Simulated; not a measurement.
# Infrared lines of KF

KF, cubic, space group Pm3̄m (No. 221); a = 3.081 Å. The modes were computed with LDA by linear response (a plane-wave cutoff of 925 eV and 8 × 8 × 8 k-points), at the computed lattice constants. Each line is drawn with a width of 8 cm⁻¹, chosen for the plot; the lines are those of transverse modes, and the longitudinal ones of polar modes lie higher.

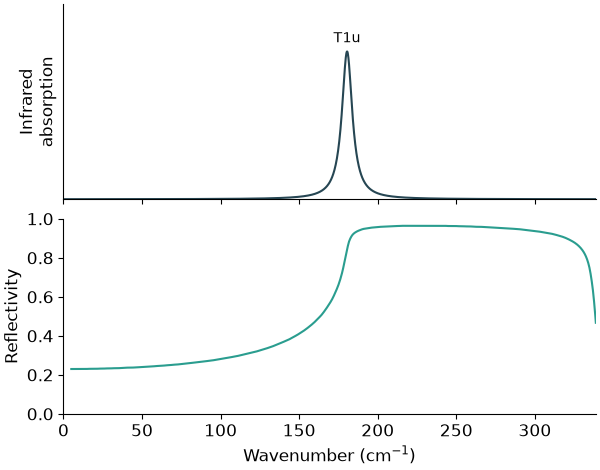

With two atoms in the primitive cell there are 3 optical modes. The two transverse ones lie at 180.5 cm⁻¹; the longitudinal one is lifted by its electric field. The crystal has a centre of inversion, so no mode shows in both spectra. The vibrations raise the dielectric constant from 2.31 (electrons alone) to 8.06. By the Lyddane–Sachs–Teller relation the longitudinal partner of the single infrared mode then lies at 337 cm⁻¹. More than 80 % of the light is reflected from about 180 to 335 cm⁻¹: the reststrahlen band. The reflectivity treats each mode as an oscillator whose damping is assumed to be 2 % of its frequency.

KF normally takes another structure (Fm3̄m).

Run time: 98 s on 2 threads of Arm Neoverse N1, shared host (DFPT phonons and Raman tensors, LDA, KF, 2 atoms, k-mesh 8×8×8, cutoff 925.2 eV).
